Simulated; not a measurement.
## The antisite Li_V in LiMgVO4 (Cmcm) at charge −1

One charge state (−1) of a antisite in LiMgVO4 (Cmcm), run in a cell of 56 host atoms with 1 V taken out and 1 Li put in.

Calculated with an electronic-structure code; plane-wave PAW DFT, PBEsol; relaxation and single points of a defect supercell at fixed charge in a uniform background.

## 1. Set-up

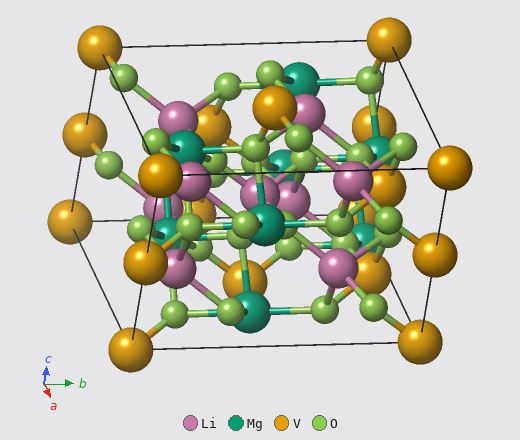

The cell as given, slightly off an axis (lithium pink, magnesium teal, vanadium orange, oxygen green). Bonds to atoms that aren't drawn are left out. Some periodic images of atoms are drawn too.

The cell holds 56 atoms: 9 Li, 8 Mg, 7 V and 32 O. Its edges and angles: a = 10.594 Å, b = 8.385 Å, c = 10.248 Å, α = 68.5°, β = 47.4°, γ = 64.1°. It derives from LiMgVO4 (space group Cmcm). Nearest the centre at fractional (0.698, 0.552, 0.448): Li23 at 0.00 Å, O39 at 1.68 Å, O44 at 1.68 Å, O52 at 1.75 Å, O31 at 1.75 Å, Li7 at 2.64 Å, Li2 at 3.12 Å, Li3 at 3.12 Å. The cell carries charge −1.

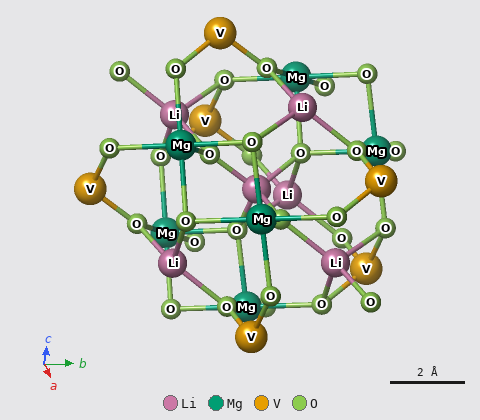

The atoms within 5 Å of the centre.

Screening for the image-charge correction: ε∞ = (3.63, 3.69, 3.60), ε0 = (12.15, 8.58, 7.38), from a response run on this crystal (DFPT, PBEsol) at that run's own cell.

The cell's shortest repeat is 8.4 Å.

The run is spin-polarised, with the moment locked to 1 μB.

## 2. Geometry, PBEsol

Random displacements of about 0.05 Å break the site symmetry at the start, so that the relaxation can reach a distorted minimum if there is one. Forces are taken at one point at (¼, ¼, ¼). The cell holds 1 electron more than the neutral one, with a uniform background that keeps it neutral on the whole. The electron count is odd, so at least one spin is unpaired; this run locks the moment at 1 μB.

qm1_M1.relax/input.yaml reads:

```yaml
crystal:
  lattice:
    - [0.0, 8.5717248, 6.22503206]
    - [5.61714234, 0.0, 6.22503206]
    - [5.61714234, 8.5717248, 0.0]
  atoms:
    - { symbol: Li, position: [0.4561773, 0.2938227, 0.2061773] }
    - { symbol: Li, position: [0.4561773, 0.2938227, 0.7061773] }
    - { symbol: Li, position: [0.9561773, 0.7938227, 0.2061773] }
    - { symbol: Li, position: [0.9561773, 0.7938227, 0.7061773] }
    - { symbol: Li, position: [0.0438227, 0.2061773, 0.2938227] }
    - { symbol: Li, position: [0.0438227, 0.2061773, 0.7938227] }
    - { symbol: Li, position: [0.5438227, 0.7061773, 0.2938227] }
    - { symbol: Li, position: [0.5438227, 0.7061773, 0.7938227] }
    - { symbol: Mg, position: [0.0, 0.5, 0.0] }
    - { symbol: Mg, position: [0.0, 0.5, 0.5] }
    - { symbol: Mg, position: [0.5, 0.0, 0.0] }
    - { symbol: Mg, position: [0.5, 0.0, 0.5] }
    - { symbol: Mg, position: [0.25, 0.75, 0.25] }
    - { symbol: Mg, position: [0.25, 0.75, 0.75] }
    - { symbol: Mg, position: [0.75, 0.25, 0.25] }
    - { symbol: Mg, position: [0.75, 0.25, 0.75] }
    - { symbol: V, position: [0.30234376, 0.44765624, 0.05234376] }
    - { symbol: V, position: [0.30234376, 0.44765624, 0.55234376] }
    - { symbol: V, position: [0.80234376, 0.94765624, 0.05234376] }
    - { symbol: V, position: [0.80234376, 0.94765624, 0.55234376] }
    - { symbol: V, position: [0.19765624, 0.05234376, 0.44765624] }
    - { symbol: V, position: [0.19765624, 0.05234376, 0.94765624] }
    - { symbol: V, position: [0.69765624, 0.55234376, 0.44765624] }
    - { symbol: V, position: [0.69765624, 0.55234376, 0.94765624] }
    - { symbol: O, position: [0.35567399, 0.61446977, 0.38553023] }
    - { symbol: O, position: [0.35567399, 0.61446977, 0.88553023] }
    - { symbol: O, position: [0.85567399, 0.11446977, 0.38553023] }
    - { symbol: O, position: [0.85567399, 0.11446977, 0.88553023] }
    - { symbol: O, position: [0.25754378, 0.99245622, 0.26235582] }
    - { symbol: O, position: [0.25754378, 0.99245622, 0.76235582] }
    - { symbol: O, position: [0.75754378, 0.49245622, 0.26235582] }
    - { symbol: O, position: [0.75754378, 0.49245622, 0.76235582] }
    - { symbol: O, position: [0.24245622, 0.50754378, 0.23764418] }
    - { symbol: O, position: [0.24245622, 0.50754378, 0.73764418] }
    - { symbol: O, position: [0.74245622, 0.00754378, 0.23764418] }
    - { symbol: O, position: [0.74245622, 0.00754378, 0.73764418] }
    - { symbol: O, position: [0.36446977, 0.10567399, 0.39432601] }
    - { symbol: O, position: [0.36446977, 0.10567399, 0.89432601] }
    - { symbol: O, position: [0.86446977, 0.60567399, 0.39432601] }
    - { symbol: O, position: [0.86446977, 0.60567399, 0.89432601] }
    - { symbol: O, position: [0.14432601, 0.88553023, 0.11446977] }
    - { symbol: O, position: [0.14432601, 0.88553023, 0.61446977] }
    - { symbol: O, position: [0.64432601, 0.38553023, 0.11446977] }
    - { symbol: O, position: [0.64432601, 0.38553023, 0.61446977] }
    - { symbol: O, position: [0.48764418, 0.26235582, 0.49245622] }
    - { symbol: O, position: [0.48764418, 0.26235582, 0.99245622] }
    - { symbol: O, position: [0.98764418, 0.76235582, 0.49245622] }
    - { symbol: O, position: [0.98764418, 0.76235582, 0.99245622] }
    - { symbol: O, position: [0.01235582, 0.23764418, 0.00754378] }
    - { symbol: O, position: [0.01235582, 0.23764418, 0.50754378] }
    - { symbol: O, position: [0.51235582, 0.73764418, 0.00754378] }
    - { symbol: O, position: [0.51235582, 0.73764418, 0.50754378] }
    - { symbol: O, position: [0.13553023, 0.39432601, 0.10567399] }
    - { symbol: O, position: [0.13553023, 0.39432601, 0.60567399] }
    - { symbol: O, position: [0.63553023, 0.89432601, 0.10567399] }
    - { symbol: O, position: [0.63553023, 0.89432601, 0.60567399] }
  supercell: [1, 1, 1]
  defects: [{ substitution: { at: 22, symbol: Li } }]
total_charge: -1
basis:
  ecutwfc: 420
  xc_grid: 2
hamiltonian:
  xc: pbesol
kpoints:
  mp_grid: { grid: [1, 1, 1], shift: [0.25, 0.25, 0.25] }
magnetization:
  spin_polarized: true
  initial_magnetization: 1
  spin_locking: { lock_magnetization: hard }
scf:
  occupations: { method: fixed }
  max_iter: 60
output:
  forces: true
  charged_corrections: { epsilon: [3.63, 3.69, 3.6], static_epsilon: [12.15, 8.58, 7.38] }
relax:
  f_tol: 0.02
  max_steps: 80
  random_displacement: { amplitude: 0.05, seed: 8048 }
checkpoint:
  write: "../qm1_M1.relax.run"
  compress: false
  write_wavefunctions: true
  write_every: 100000
```

Started as:

```console
$ dft run input.yaml --threads 4 --pin off --max-ram 7536MiB --backend cpu --events-out ev --progress --plain --runs-dir out
```

Numbers of over 12 decimals in the logs are rounded to 6 here.

Output:

```text
[... repeated set-up lines and file paths are left out, and long positions are rounded to six places ...]
Engine: dft, aarch64-unknown-linux-gnu
Pseudopotentials: kind: paw
Pseudopotential: Li, paw, valence charge 3, recommended cutoff 420 eV (normal), Li.paw
Pseudopotential: Mg, paw, valence charge 10, recommended cutoff 420 eV (normal), Mg.paw
Pseudopotential: V, paw, valence charge 13, recommended cutoff 420 eV (normal), V.paw
Pseudopotential: O, paw, valence charge 6, recommended cutoff 420 eV (normal), O.paw
Functional definition: PBEsol
  exchange = pbesol_x
  correlation = pbesol_c
Crystal: 56 atoms, lattice volume = 599.453 Å³
Basis set: ecut = 420 eV, 11639 PW (Γ), exchange–correlation on 144×120×144 points (8 copies of the dense FFT grid, shifted against one another)
Bands: 252, of which v1, the nominal top of the filled ones, is band 196 counted from 1 (195 counted from 0)
Symmetry: 1 space group operations
k-points: 1
Non-local potential: Li, projectors of the file, l = 0: 3, l = 1: 2, l = 2: 1
Non-local potential: Mg, projectors of the file, l = 0: 3, l = 1: 2, l = 2: 1
Non-local potential: V, projectors of the file, l = 0: 3, l = 1: 2, l = 2: 3, l = 3: 1
Non-local potential: O, projectors of the file, l = 0: 2, l = 1: 2, l = 2: 1
PAW form: soft (Blöchl's): semilocal exchange-correlation on the pseudo side does not see the compensation charge
PAW frozen core: Mg, regenerated for the run's functional, and the local potential with it (the file was generated under x = pbe(κ = 0.804, μ = 0.219515), c = pbe(β = 0.066725))
PAW frozen core: V, regenerated for the run's functional, and the local potential with it (the file was generated under x = pbe(κ = 0.804, μ = 0.219515), c = pbe(β = 0.066725))
PAW frozen core: O, regenerated for the run's functional, and the local potential with it (the file was generated under x = pbe(κ = 0.804, μ = 0.219515), c = pbe(β = 0.066725))
PAW one-centre angular grid: Li, 110 points (default); XC on 64 Gauss nodes
PAW one-centre angular grid: Mg, 110 points (default); XC on 64 Gauss nodes
PAW one-centre angular grid: V, 590 points (default); XC on 64 Gauss nodes
PAW one-centre angular grid: O, 110 points (default); XC on 64 Gauss nodes
Initial density: superposition of atomic densities (chi_scale 0.1, normalization cell, long waves kept (reshape's long-wave potential 0.25 eV rms))
Starting moments: Σ|m| = 1 μB on 56 of 56 sites
Initial wavefunctions: pseudopotential atomic-orbital guess
Functional: x = pbesol(κ = 0.804, μ = 0.123457), c = pbesol(β = 0.046)
SCF iter   1: F=—  HF=-55316.837174 eV  |F-HF|=—  |Δ(HF+E_count)|=         —  Δρ=4.91e-2 (↑4.43e-2 ↓4.91e-2)  dr2=5.22e1  dr2_m=6.21e-1  M=1.000 μB ∫|m|=1.050 μB  β_m=0.30  ethr=3.10e-3  ⟨swp⟩=4.0  Hψ=1570  notcnv=0  defer=94
preconditioner: auto → Resta (q_TF=auto, 2.541 Å⁻¹)  ε∞=5.4  [insulator: Δε(μ)=0.124 eV  Ē_g=11.462 eV  n_scr=174 (ndim 8)  ℏωp=24.1 eV  f_vac=0.000  ε∞_Penn≈5.4]
spin=Collinear: Resta preconditioning applied to the charge; magnetization (m = ρ↑ − ρ↓) channel mixes plain (no charge-response kernel on spin).
SCF iter   2: F=—  HF=-55312.318362 eV  |F-HF|=—  |Δ(HF+E_count)|=    4.52e0  Δρ=3.70e-2 (↑3.13e-2 ↓3.70e-2)  dr2=2.57e1  dr2_m=2.68e-1  M=1.000 μB ∫|m|=1.186 μB  β_m=0.30  ethr=3.10e-3  ⟨swp⟩=2.5  Hψ=737  notcnv=0  defer=109
SCF iter   3: F=—  HF=-55310.800657 eV  |F-HF|=—  |Δ(HF+E_count)|=    1.52e0  Δρ=2.89e-2 (↑2.72e-2 ↓2.89e-2)  dr2=1.79e1  dr2_m=3.79e-1  M=1.000 μB ∫|m|=1.072 μB  β_m=0.33  ethr=3.10e-3  ⟨swp⟩=3.0  Hψ=615  notcnv=0  defer=104
SCF iter   4: F=—  HF=-55310.075317 eV  |F-HF|=—  |Δ(HF+E_count)|=   7.25e-1  Δρ=2.56e-2 (↑2.56e-2 ↓2.40e-2)  dr2=1.50e1  dr2_m=6.16e-1  M=1.000 μB ∫|m|=2.114 μB  β_m=0.28  ethr=3.10e-3  ⟨swp⟩=2.0  Hψ=730  notcnv=0  defer=104
SCF iter   5: F=—  HF=-55309.200936 eV  |F-HF|=—  |Δ(HF+E_count)|=   8.74e-1  Δρ=2.51e-2 (↑1.22e-2 ↓2.51e-2)  dr2=5.35e0  dr2_m=1.10e0  M=1.000 μB ∫|m|=2.411 μB  β_m=0.37  ethr=3.10e-3  ⟨swp⟩=2.0  Hψ=603  notcnv=0  defer=107
SCF iter   6: F=—  HF=-55309.201479 eV  |F-HF|=—  |Δ(HF+E_count)|=   5.43e-4  Δρ=1.46e-2 (↑1.13e-2 ↓1.46e-2)  dr2=1.89e0  dr2_m=3.94e-1  M=1.000 μB ∫|m|=2.053 μB  β_m=0.35  ethr=1.37e-3  ⟨swp⟩=2.0  Hψ=626  notcnv=0  defer=101
SCF iter   7: F=—  HF=-55309.375964 eV  |F-HF|=—  |Δ(HF+E_count)|=   1.74e-1  Δρ=1.73e-2 (↑1.12e-2 ↓1.73e-2)  dr2=4.30e0  dr2_m=3.51e-1  M=1.000 μB ∫|m|=2.254 μB  β_m=0.33  ethr=4.84e-4  ⟨swp⟩=2.0  Hψ=603  notcnv=0  defer=100
SCF iter   8: F=—  HF=-55309.327130 eV  |F-HF|=—  |Δ(HF+E_count)|=   4.88e-2  Δρ=1.13e-2 (↑9.22e-3 ↓1.13e-2)  dr2=4.45e-1  dr2_m=4.46e-1  M=1.000 μB ∫|m|=2.685 μB  β_m=0.42  ethr=4.84e-4  ⟨swp⟩=2.0  Hψ=602  notcnv=0  defer=100
SCF iter   9: F=—  HF=-55309.479511 eV  |F-HF|=—  |Δ(HF+E_count)|=   1.52e-1  Δρ=8.16e-3 (↑7.16e-3 ↓8.16e-3)  dr2=3.85e-1  dr2_m=2.40e-1  M=1.000 μB ∫|m|=2.782 μB  β_m=0.45  ethr=1.14e-4  ⟨swp⟩=2.5  Hψ=726  notcnv=0  defer=109
SCF iter  10: F=—  HF=-55309.599411 eV  |F-HF|=—  |Δ(HF+E_count)|=   1.20e-1  Δρ=5.70e-3 (↑5.21e-3 ↓5.70e-3)  dr2=3.85e-1  dr2_m=8.21e-2  M=1.000 μB ∫|m|=2.898 μB  β_m=0.60  ethr=9.86e-5  ⟨swp⟩=2.5  Hψ=605  notcnv=0  defer=109
SCF iter  11: F=—  HF=-55309.650211 eV  |F-HF|=—  |Δ(HF+E_count)|=   5.08e-2  Δρ=4.67e-3 (↑3.72e-3 ↓4.67e-3)  dr2=4.01e-1  dr2_m=1.44e-2  M=1.000 μB ∫|m|=2.999 μB  β_m=0.53  ethr=9.85e-5  ⟨swp⟩=2.5  Hψ=612  notcnv=0  defer=109
SCF iter  12: F=—  HF=-55309.623870 eV  |F-HF|=—  |Δ(HF+E_count)|=   2.63e-2  Δρ=2.76e-3 (↑2.24e-3 ↓2.76e-3)  dr2=1.32e-1  dr2_m=4.35e-3  M=1.000 μB ∫|m|=3.016 μB  β_m=0.63  ethr=9.85e-5  ⟨swp⟩=2.0  Hψ=529  notcnv=0  defer=107
SCF iter  13: F=—  HF=-55309.616128 eV  |F-HF|=—  |Δ(HF+E_count)|=   7.74e-3  Δρ=1.57e-3 (↑1.35e-3 ↓1.57e-3)  dr2=3.57e-2  dr2_m=2.53e-3  M=1.000 μB ∫|m|=3.014 μB  β_m=0.74  ethr=3.39e-5  ⟨swp⟩=2.0  Hψ=602  notcnv=0  defer=109
SCF iter  14: F=—  HF=-55309.614823 eV  |F-HF|=—  |Δ(HF+E_count)|=   1.31e-3  Δρ=1.92e-3 (↑6.62e-4 ↓1.92e-3)  dr2=1.93e-2  dr2_m=6.34e-3  M=1.000 μB ∫|m|=3.022 μB  β_m=0.87  ethr=9.13e-6  ⟨swp⟩=2.5  Hψ=606  notcnv=0  defer=109
SCF iter  15: F=—  HF=-55309.623421 eV  |F-HF|=—  |Δ(HF+E_count)|=   8.60e-3  Δρ=2.87e-3 (↑1.27e-3 ↓2.87e-3)  dr2=1.09e-1  dr2_m=8.71e-3  M=1.000 μB ∫|m|=3.017 μB  β_m=0.71  ethr=4.93e-6  ⟨swp⟩=3.0  Hψ=658  notcnv=0  defer=109  recentre
SCF iter  16: F=—  HF=-55309.620138 eV  |F-HF|=—  |Δ(HF+E_count)|=   3.28e-3  Δρ=2.85e-3 (↑7.21e-4 ↓2.85e-3)  dr2=8.77e-2  dr2_m=7.86e-3  M=1.000 μB ∫|m|=3.023 μB  β_m=0.48  ethr=4.93e-6  ⟨swp⟩=3.0  Hψ=658  notcnv=0  defer=109
[...]
relax step  13: F+E_penalty+E_count = -55311.98004870 eV  Δ(F+E_penalty+E_count) = -6.591e-3 eV  max|allowed force component| = 6.222e-2 eV/Å  Δτ_max = 0.0444 Å  (7 SCF iters, dr2 threshold 1.76e-5 eV, accepted)
relax step  14: F+E_penalty+E_count = -55311.98258217 eV  Δ(F+E_penalty+E_count) = -2.533e-3 eV  max|allowed force component| = 4.756e-2 eV/Å  Δτ_max = 0.0318 Å  (10 SCF iters, dr2 threshold 8.53e-7 eV, accepted)
relax step  15: F+E_penalty+E_count = -55311.98396600 eV  Δ(F+E_penalty+E_count) = -1.384e-3 eV  max|allowed force component| = 2.408e-2 eV/Å  Δτ_max = 0.0128 Å  (9 SCF iters, dr2 threshold 4.98e-7 eV, accepted)
SCF iter   1: F=—  HF=-55311.983112 eV  |F-HF|=—  |Δ(HF+E_count)|=         —  Δρ=5.67e-4 (↑4.30e-4 ↓5.67e-4)  dr2=1.45e-3  dr2_m=7.33e-4  M=1.000 μB ∫|m|=3.140 μB  β_m=0.30  ethr=3.65e-6  ⟨swp⟩=4.0  Hψ=844  notcnv=0  defer=109
SCF iter   2: F=—  HF=-55311.983281 eV  |F-HF|=—  |Δ(HF+E_count)|=   1.69e-4  Δρ=3.67e-4 (↑3.03e-4 ↓3.67e-4)  dr2=4.46e-4  dr2_m=3.46e-4  M=1.000 μB ∫|m|=3.140 μB  β_m=0.43  ethr=3.71e-7  ⟨swp⟩=2.0  Hψ=720  notcnv=0  defer=100
SCF iter   3: F=—  HF=-55311.983477 eV  |F-HF|=—  |Δ(HF+E_count)|=   1.96e-4  Δρ=2.70e-4 (↑1.74e-4 ↓2.70e-4)  dr2=4.34e-4  dr2_m=1.55e-4  M=1.000 μB ∫|m|=3.140 μB  β_m=0.54  ethr=1.14e-7  ⟨swp⟩=2.0  Hψ=607  notcnv=0  defer=100
SCF iter   4: F=—  HF=-55311.983594 eV  |F-HF|=—  |Δ(HF+E_count)|=   1.17e-4  Δρ=2.06e-4 (↑6.33e-5 ↓2.06e-4)  dr2=4.31e-4  dr2_m=4.78e-5  M=1.000 μB ∫|m|=3.140 μB  β_m=0.43  ethr=1.11e-7  ⟨swp⟩=2.0  Hψ=619  notcnv=0  defer=100
SCF iter   5: F=—  HF=-55311.983569 eV  |F-HF|=—  |Δ(HF+E_count)|=   2.50e-5  Δρ=3.28e-5 (↑2.54e-5 ↓3.28e-5)  dr2=9.37e-6  dr2_m=1.52e-6  M=1.000 μB ∫|m|=3.140 μB  β_m=0.54  ethr=1.10e-7  ⟨swp⟩=2.0  Hψ=597  notcnv=0  defer=100
SCF iter   6: F=—  HF=-55311.984321 eV  |F-HF|=—  |Δ(HF+E_count)|=   7.52e-4  Δρ=1.51e-5 (↑1.30e-5 ↓1.51e-5)  dr2=3.43e-6  dr2_m=2.76e-7  M=1.000 μB ∫|m|=3.140 μB  β_m=0.58  ethr=2.40e-9  ⟨swp⟩=2.0  Hψ=606  notcnv=0  defer=100
SCF iter   7: F=—  HF=-55311.984321 eV  |F-HF|=—  |Δ(HF+E_count)|=   6.37e-8  Δρ=7.06e-6 (↑6.09e-6 ↓7.06e-6)  dr2=9.76e-7  dr2_m=4.27e-8  M=1.000 μB ∫|m|=3.140 μB  β_m=0.56  ethr=8.77e-10  ⟨swp⟩=2.0  Hψ=616  notcnv=0  defer=100
SCF iter   8: F=—  HF=-55311.984321 eV  |F-HF|=—  |Δ(HF+E_count)|=   2.83e-8  Δρ=4.87e-6 (↑3.42e-6 ↓4.87e-6)  dr2=3.58e-7  dr2_m=2.52e-8  M=1.000 μB ∫|m|=3.140 μB  β_m=0.58  ethr=2.50e-10  ⟨swp⟩=2.0  Hψ=675  notcnv=0  defer=100
SCF iter   9: F=-55311.984321 eV  HF=-55311.984321 eV  |F-HF|=2.91e-8  |Δ(HF+E_count)|=   1.27e-9  Δρ=1.95e-6 (↑1.56e-6 ↓1.95e-6)  dr2=5.98e-8  dr2_m=3.67e-9  M=1.000 μB ∫|m|=3.140 μB  ethr=2.56e-11  ⟨swp⟩=2.0  Hψ=1261  notcnv=0
SCF 16 converged in 9 iterations: F = -55311.984321 eV  dr2 = 5.98e-8
relax step  16: F+E_penalty+E_count = -55311.98432128 eV  Δ(F+E_penalty+E_count) = -3.553e-4 eV  max|allowed force component| = 1.231e-2 eV/Å  Δτ_max = 0.0075 Å  (9 SCF iters, accepted)
NSCF: frozen V_eff on 1 k-points
the band table was solved once a step of the walk had ended and its energy, with any forces and stress, was formed, with the checks that follow a solve (2130 applications of the Hamiltonian). They found nothing against the state; [...]
SCF converged after 9 iterations
Stability checked in part: among states of this total moment the steps that led to this state did not find it unstable. No probe was made; neither looks for a lower state of another moment (fixed_total_moment; see scf.lower_state_search)
Magnetization: 1.0000 μB (196.0000 up, 195.0000 down)
Absolute magnetization: 3.1479 μB (∫|ρ↑−ρ↓|, with the PAW one-centre terms)
Spin contamination: 1.0086 ħ² per cell (⟨S²⟩ above its minimum at these occupations)
Per-site moments (μB) at R_I (Å): [(0.000214245, 0.784873), (-0.00151378, 0.788211), (0.00156724, 0.758580), [... 53 left out ...]
Free energy (F): -55311.984321 eV
Harris-Foulkes:  -55311.984321 eV  (|F-HF|=2.91e-8)
Internal energy: -55311.984321 eV  (E = F + TS)
E sigma→0 (E₀):  -55311.984321 eV
Fermi energy:    5.063590 (↑ 5.063590, ↓ 4.971470) eV
--- Per-component energies (eV) ---
  E_band       = -5738.367529
  E_kinetic    = 8781.194138
  E_local      = -35404.895191  (includes V_loc(G=0)·N_el)
  E_nonlocal   = 1675.021669
  E_hartree    = 13303.062903
  E_xc         = -3577.315916
  E_vxc        = -4585.818650  (∫ρ·V_xc dr)
  E_paw        = -14886.276862  (= ΣΔE_a)
  E_vpaw       = -2810.078025  (= ΣTr[D̂ρ^β])
  E_aug_tail   = 0.080578  (compensation charges beyond the density's cutoff)
  E_ewald      = -25205.503506
  E_core_change = 2.647865  (= ΣΔE_core)
  E_smearing   = -0.000000  (= −TS)
  E_closure    = 0.000000  (closes the sum)
  E_deformation_potential = -15.331715  (in the stress; not in F)
  Σ components = -55311.984321   (vs F -55311.984321, Δ=0.00e0)
--- Forces (eV/Å), atoms counted from 1 ---
  atom   1  Li    -0.00005756     0.00303301     0.00020449
  atom   2  Li    -0.00078808    -0.00103416     0.00670900
  atom   3  Li     0.00035785     0.00003468    -0.00119450
  [... 1 atom left out ...]
  atom   5  Li    -0.00591896     0.00043947    -0.00328982
  [... 1 atom left out ...]
  atom   7  Li    -0.00020429    -0.00130094    -0.00163442
  atom   8  Li    -0.00005079    -0.00033435    -0.00319229
  [... 14 atoms left out ...]
  atom  23  Li     0.00274472    -0.00563803     0.00293953
  [... 7 atoms left out ...]
  atom  31  O     -0.00601467     0.00389036    -0.00125954
  [... 7 atoms left out ...]
  atom  39  O     -0.00611227     0.00229586     0.00013595
  [... 4 atoms left out ...]
  atom  44  O      0.00633581    -0.00355065    -0.00196571
  [... 7 atoms left out ...]
  atom  52  O      0.00066956     0.00227699    -0.00309822
  [... 4 atoms left out ...]
  max |Σ_I F_I| component: 6.94e-5 eV/Å
--- Charged-cell corrections in eV (Makov–Payne, q = -1.000 e, ε = [12.150, 8.580, 7.380]) ---
  F (periodic)     = -55311.984321  (uncorrected; the corrections below are reported, never added to it)
  E_corr1          = +0.266744  (monopole, q²α_M/2ε̄L, of the cell on which ε is isotropic)
  F Makov-Payne    = -55311.717577  (F + E_corr1; no measured alignment; for a localised charge, not one spread in a band: unchecked)
  no potential alignment in this run, which stands beside a crystal: run the host's input off dft write-host-input, and read the two finished runs by dft place-levels (neither reads a slab, a wire or a sheet, whose cell leaves a vacuum)
--- Band table (eV) ---
  k-point 0 ↑: bands = ["-67.3411", "-67.1476", "-67.0717", "-67.0688", [... 244 left out ...] "15.4551", "15.5416", "15.6534", "15.8158"]
  k-point 0 ↓: bands = ["-67.3397", "-67.1476", "-67.0717", "-67.0677", [... 244 left out ...] "15.4432", "15.5566", "15.6625", "15.8309"]
--- Relaxed structure (16 steps of the walk, 16 accepted, 0 SCFs on fresh bases) ---
  F+E_penalty+E_count = -55311.98432128 eV   max|allowed force component| = 1.231e-2 eV/Å
  atoms:
    - { symbol: Li, position: [0.459571, 0.286588, 0.205455] }
    - { symbol: Li, position: [0.469208, 0.303271, 0.693939] }
    - { symbol: Li, position: [0.966667, 0.806291, 0.191931] }
    [... 1 atom left out ...]
    - { symbol: Li, position: [-0.068060, 0.302790, 0.357288] }
    [... 1 atom left out ...]
    - { symbol: Li, position: [0.546202, 0.685345, 0.313471] }
    - { symbol: Li, position: [0.592623, 0.641905, 0.696375] }
    [... 14 atoms left out ...]
    - { symbol: Li, position: [0.720283, 0.596012, 0.402572] }
    [... 7 atoms left out ...]
    - { symbol: O, position: [0.759632, 0.478903, 0.255254] }
    [... 7 atoms left out ...]
    - { symbol: O, position: [0.899408, 0.624123, 0.374148] }
    [... 4 atoms left out ...]
    - { symbol: O, position: [0.653324, 0.403991, 0.592913] }
    [... 7 atoms left out ...]
    - { symbol: O, position: [0.495446, 0.743827, 0.519575] }
    [... 4 atoms left out ...]
```

It took 4.3 min on 4 threads of Arm Neoverse V2, shared host; peak memory 2 GiB.

[end of part 1 of 2]

[Logs are printed without paths, hosts, clocks, repeated set-up lines and the standing remarks that a program may print on its own settings, such as how far it seeks lower states.]

[Hosts, paths, dates, database ids (printed as entryN), source tags and the programs' standing remarks are cut or masked in the printed files.]

[A defect's name tells the site on which it was built; relaxed atoms can leave that site.]

[For some hosts the program warned that the k-mesh of the response run may be too coarse for force constants and the static dielectric constant; such warnings are not shown here.]
